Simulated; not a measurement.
**N2 (SMILES N#N): HSE06/def2-TZVPPD**

Aim: the vertical ionisation energy of N2 at HSE06/def2-TZVPPD, from 2 runs. 

The results are computed with an electronic-structure code.

15 further runs of the same task are left out: 15 set aside as unsound or not needed.

**Experimental background.**

From NIST CCCBDB, for the gas: vertical ionisation energy 15.58 eV.

How close the calculation comes is told below.

**1. The system as given**

The species is N2 (2 atoms), meant as a singlet with charge 0. As SMILES, `N#N`. Geometry: relaxed at PBE0-D4/def2-TZVP.

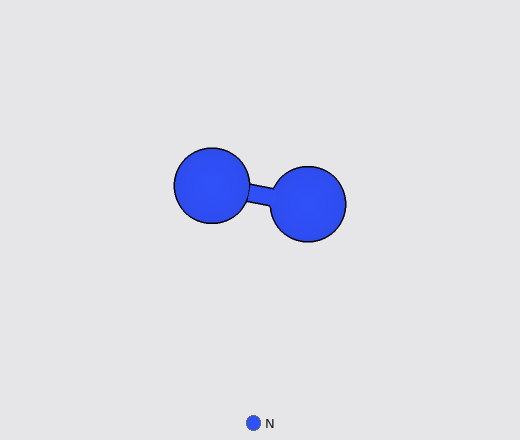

The structure, seen from a chosen angle (nitrogen blue).

**2. The energy at HSE06/def2-TZVPPD**

File job.yaml:

```yaml
crystal:
  periodic: [false, false, false]
  atoms:
    - {symbol: "N", position_ang: [0.465500, -0.150300, 0.239800]}
    - {symbol: "N", position_ang: [-0.465500, 0.150300, -0.239800]}
basis:
  gaussian: {orbitals: def2-TZVPPD.json}
hamiltonian: {xc: {name: HSE06}}
accuracy: high
output: {orbitals: {seedname: orbitals}}
```

The basis set def2-TZVPPD is read from a file made from the Basis Set Exchange's data (not shown).

The run is started by

```bash
$ dft run job.yaml --threads 1 --pin off --max-ram 3480MiB --events-out events.jsonl --progress --plain --runs-dir runs
```

Output:

```text
Warning: RAYON_NUM_THREADS=1 ignored (pool sized by the plan → 1); use --threads N
Functional definition: HSE06
  name "HSE06"
  parameter a = 0.25
  parameter omega = 0.11/bohr
  exchange = pbe_x - a*pbe_x_sr(omega) + a*exact_x_sr(omega)
  correlation = pbe_c
1022 factors; integrals over basis functions are off by at most 3.0e-9 eV
69 factors; integrals over basis functions are off by at most 9.0e-10 eV
mean field evaluation 1: about -2976.9712 eV, gradient 2.4e1 eV
mean field evaluation 2: about -2977.4782 eV, gradient 1.7e1 eV
mean field evaluation 4: about -2978.0570 eV, gradient 5.5e-1 eV
mean field evaluation 8: about -2978.0589 eV, gradient 6.5e-3 eV
mean field evaluation 16: about -2978.0589 eV, gradient 8.9e-9 eV
mean field -2978.05894212 eV, -109.4416475219 hartree, gradient 8.9e-9 eV, S^2 0.000000; 0 other end points of the search recorded, 0 dependent functions left out
reference -2978.05894474 eV, -109.4416476182 hartree; 7, 7 occupied and 67, 67 virtual orbitals, 1022 factors
Total energy: -2978.05894474 eV, -109.4416476182 hartree
```

Wall time 1.8 s (1 thread of Arm Neoverse V1, shared host); peak memory 0.12 GiB.

**3. The doublet cation**

File run.yaml:

```yaml
crystal:
  periodic: [false, false, false]
  atoms:
    - {symbol: "N", position_ang: [0.465500, -0.150300, 0.239800]}
    - {symbol: N, position_ang: [-0.465500, 0.150300, -0.239800]}
basis:
  gaussian:
    orbitals: def2-TZVPPD.json
accuracy: high
total_charge: 1
magnetization:
  spin_polarized: true
  initial_magnetization: 1
hamiltonian:
  xc: {name: HSE06}
output:
  orbitals: {seedname: orbitals}
```

The basis set def2-TZVPPD is read from a file made from the Basis Set Exchange's data (not shown).

The run is started by

```bash
$ dft run run.yaml --threads 1 --pin off --max-ram 3480MiB --events-out events.jsonl --progress --plain --runs-dir runs
```

Output:

```text
Warning: RAYON_NUM_THREADS=1 ignored (pool sized by the plan → 1); use --threads N
[... 6 set-up lines as earlier in the session ...]
1022 factors; integrals over basis functions are off by at most 3.0e-9 eV
69 factors; integrals over basis functions are off by at most 9.0e-10 eV
mean field evaluation 1: about -2960.0166 eV, gradient 2.6e1 eV
mean field evaluation 2: about -2961.5995 eV, gradient 1.4e1 eV
mean field evaluation 4: about -2962.3134 eV, gradient 4.1e-2 eV
mean field evaluation 8: about -2962.3149 eV, gradient 2.8e-3 eV
mean field evaluation 16: about -2961.6385 eV, gradient 6.1e0 eV
mean field -2962.31487201 eV, -108.8630636172 hartree, gradient 3.2e-8 eV, S^2 0.754455; 1 other end points of the search recorded, 0 dependent functions left out
reference -2962.31487373 eV, -108.8630636805 hartree; 7, 6 occupied and 67, 68 virtual orbitals, 1022 factors
Total energy: -2962.31487373 eV, -108.8630636805 hartree
```

Wall time 2.9 s (1 thread of Arm Neoverse V1, shared host); peak memory 0.15 GiB.

**4. What came out**

Level: HSE06/def2-TZVPPD.

```
                                          quantity          value
                          singlet N2: total energy  -109.44165 Eh
                           singlet N2: HOMO energy      -11.79 eV
                           singlet N2: LUMO energy       -0.86 eV
                         singlet N2: HOMO–LUMO gap       10.93 eV
                      doublet cation: total energy  -108.86306 Eh
doublet cation: HOMO energy (highest over α and β)      -23.82 eV
 doublet cation: LUMO energy (lowest over α and β)      -19.75 eV
                              doublet cation: ⟨S²⟩          0.754
vertical ionisation energy (to the doublet cation)      15.744 eV
```

Removing an electron at fixed nuclei costs 15.74 eV (363 kcal/mol). −ε(HOMO) before ionisation, 11.79 eV, is 3.96 eV below this ionisation energy. The measured vertical value is 15.58 eV (NIST CCCBDB): this level is 0.16 eV (1.1 %) too high.
